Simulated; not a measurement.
# RbScS₂: X-ray emission and the states behind it

RbScS₂ in the trigonal space group R3̄m, a = 3.830 Å and c = 22.656 Å. Computed with r²SCAN (a plane-wave cutoff of 500 eV and 8 × 8 × 8 k-points); the density of states was taken on 14 × 14 × 14 k-points. Each emission line was made from the density of states around the emitting atom, broadened by 0.3 eV (Gaussian, full width) and by the core hole's lifetime, without transition matrix elements; energies count from the valence-band top, not from the core level.

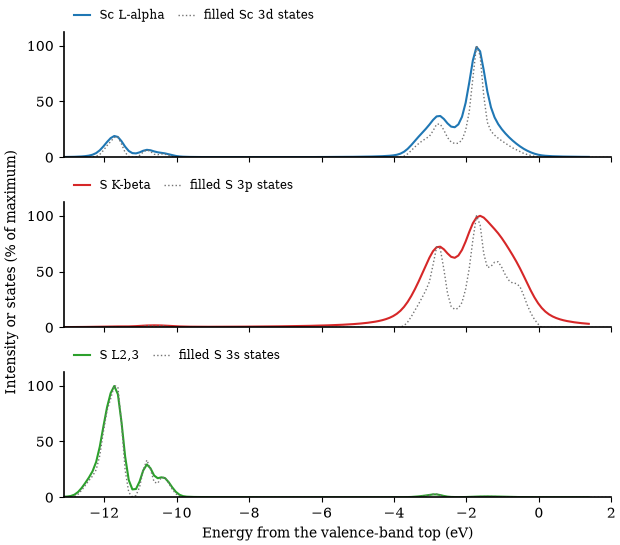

Maxima of at least 15 % of a line's height: Sc L-alpha at −11.7 eV (19 %), −2.7 eV (37 %) and −1.7 eV (100 %); S K-beta at −2.7 eV (73 %) and −1.6 eV (100 %); S L2,3 at −11.7 eV (100 %), −10.8 eV (30 %) and −10.4 eV (18 %). Each line shows only some of the states around its own atom: Sc L-alpha the d states of Sc; S K-beta the p states of S; S L2,3 the s and d states of S (this run's projection holds S 3s alone).

Measured cost: 35 s on 2 threads of Arm Neoverse V2, shared host (SCF, bands and DOS, r2SCAN, RbScS2, 4 atoms, k-mesh 8×8×8, cutoff 500 eV, dense mesh 14×14×14).
